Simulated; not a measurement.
Related calculations, starting from CdS (Greenockite).

```xyz
4
Lattice="4.1370 0.0000 0.0000 -2.0685 3.5827 0.0000 0.0000 0.0000 6.7144" Properties=species:S:1:pos:R:3 pbc="T T T"
Cd    2.0685    1.1942    0.0000
Cd    0.0000    2.3885    3.3572
S     2.0685    1.1942    2.5179
S     0.0000    2.3885    5.8751
```

The cell and positions come from the Crystallography Open Database and are kept as given unless a step says otherwise.

Gaps on one mesh (6×6×4 mesh, 415 empty bands, screening to 150 eV, PAW set soft_1 files) as the start is changed. Program: an electronic-structure code.

```
                                  run  exact-exchange fraction  start gap (eV)  G0W0 gap (eV)
                                  PBE                        0           1.218          2.046
 PBE with 5 % screened exact exchange                     0.05           1.413          2.168
PBE with 10 % screened exact exchange                      0.1           1.613          2.284
PBE with 30 % screened exact exchange                      0.3           2.460          2.716
PBE with 60 % screened exact exchange                      0.6           3.836          3.318
```

**Question.** Fit the last column against the exact-exchange fraction by a straight line and predict the withheld run, PBE with 40 % screened exact exchange (exact-exchange fraction = 0.4). How good is the prediction?

Least squares: the means are x = 0.21 and y = 2.506 eV; Σ(x − x̄)(y − ȳ) = 0.5106 and Σ(x − x̄)² = 0.242, so the slope is 2.11.

G0W0: 2.063 +2.1098 x eV, with an r.m.s. residual of 0.014 eV. It predicts 2.907 eV; the run gave 2.922 eV, a miss of +0.015 eV, 1 % of the range of the series. The prediction is good.

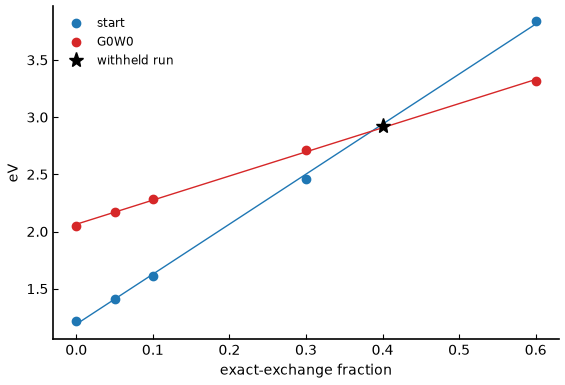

The fit and the withheld run.

The start's gap rises by 4.37 eV per unit and the G0W0 gap by 2.11 eV, 48 % of it: G0W0 removes part of the dependence on its start, not all.

Limits: not at the basis limit; no spin-orbit coupling.

Wall times in the study that this comes from, which may hold more runs than are used here (G0W0, CdS, 4 atoms, k-mesh 6×6×4, cutoff 420 eV, 415 empty bands, screening cutoff 150 eV, contour deformation), all on 1 × NVIDIA H100 80GB HBM3 (shared by up to 6 runs) with 3 threads of AMD EPYC 7R13 (Zen 3), shared host:

| level | runs | wall time |
| --- | --- | --- |
| PBE | 1 | 53 s |
| screened hybrid | 5 | 73 s to 2.4 min each |

[Paths, hosts, dates, memory and timing lines, banners, echoed tables and standing remarks are left out of the program output.]

[Logs are printed without paths, hosts, clocks, repeated set-up lines and the standing remarks that a program may print on its own settings, such as how far it seeks lower states.]

[Runs of the session that timed out or met a known fault of the program may be left out.]

[Cells called generated may have been cut or substituted from an entry of the Crystallography Open Database or the Materials Project.]

[Hosts, paths, dates, database ids (printed as entryN), source tags and the programs' standing remarks are cut or masked in the printed files.]
